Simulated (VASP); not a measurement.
# Match the bands to the compounds

CaF₂ and BaF₂ in one structure type (Fm3̄m), both computed with PBE in VASP. They differ in one element alone, Ca and Ba, which stand in one column of the periodic table. Each panel has its zero at its own valence-band top.

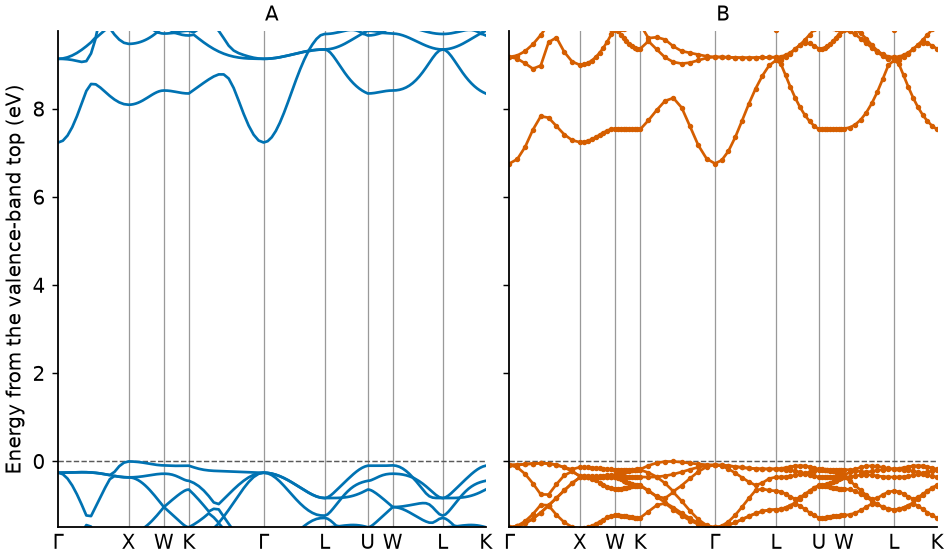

**Which panel shows which compound? The gap falls down the column in these runs.**

A is CaF₂ and B is BaF₂.

```
compound  a (Å)  gap on the path (eV)      kind                                     valence top  conduction bottom
    CaF₂   5.47                  7.24  indirect                                               X                  Γ
    BaF₂   6.20                  6.76  indirect  between K and Γ (about 44 % of the way from K)                  Γ
```

Both gaps are indirect on this path. Spin–orbit coupling is left out, which matters most for the heaviest of them.

Run times and hardware (VASP, SCF and bands, 3 atoms), on shared hosts:

| level | formula | k-mesh | cutoff | hardware | wall time |
| --- | --- | --- | --- | --- | --- |
| PBE+D3(BJ) | CaF2 | 8×8×8 | 520 eV | 2 MPI ranks of Intel Xeon 6975P-C (Granite Rapids) | 26 s |
| PBE | BaF2 | 6×6×6 | 460 eV | 4 MPI ranks of Intel Xeon Platinum 8488C (Sapphire Rapids) | 23 s |
